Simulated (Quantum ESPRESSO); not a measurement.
# Vibrational modes of Se

Selenium (Se) in the trigonal space group P3₁21; a = 3.942 Å and c = 5.120 Å. Drawn are two of the zone-centre modes. The arrows give direction and relative size of each atom's displacement. Modes computed with LDA in Quantum ESPRESSO (a plane-wave cutoff of 1170 eV and 6 × 6 × 4 k-points), at the computed lattice constants.

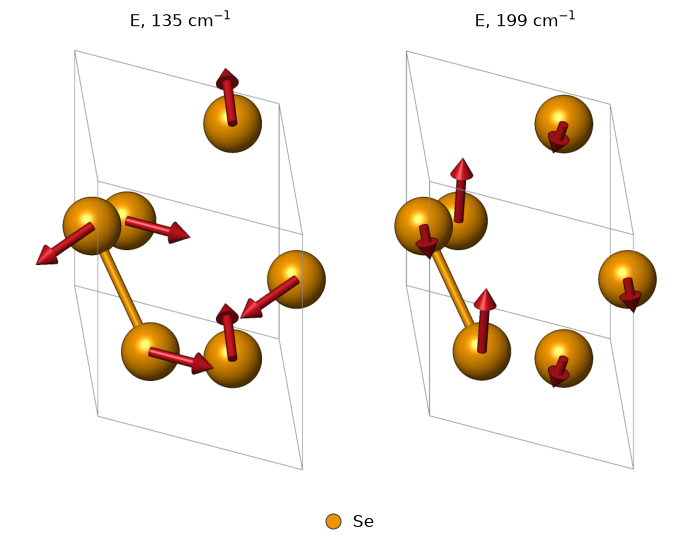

The E mode at 135 cm⁻¹ is twofold, so the motion can also point elsewhere. It is active in infrared absorption and Raman scattering. The E mode at 199 cm⁻¹ is twofold, so the motion can also point elsewhere. It is active in infrared absorption and Raman scattering.

Wall times in the study that this comes from, which may hold more runs than are used here (LDA, Se, 3 atoms, k-mesh 6×6×4, cutoff 86 Ry), on shared hosts:

| program | run | hardware | wall time |
| --- | --- | --- | --- |
| Quantum ESPRESSO's pw.x | SCF | 8 MPI ranks of Arm Neoverse V2 | 8.8 s |
| Quantum ESPRESSO's ph.x | phonons by linear response | 8 MPI ranks of Arm Neoverse V2 | 19 min |
| Quantum ESPRESSO's dynmat.x | zone-centre modes, IR and Raman | 1 thread of Arm Neoverse V2 | 0.46 s |

Each time is that of one step. Some steps read the files of earlier runs, which need not all be listed here.

[This study's Quantum ESPRESSO runs used a patched development version (8.0dev).]
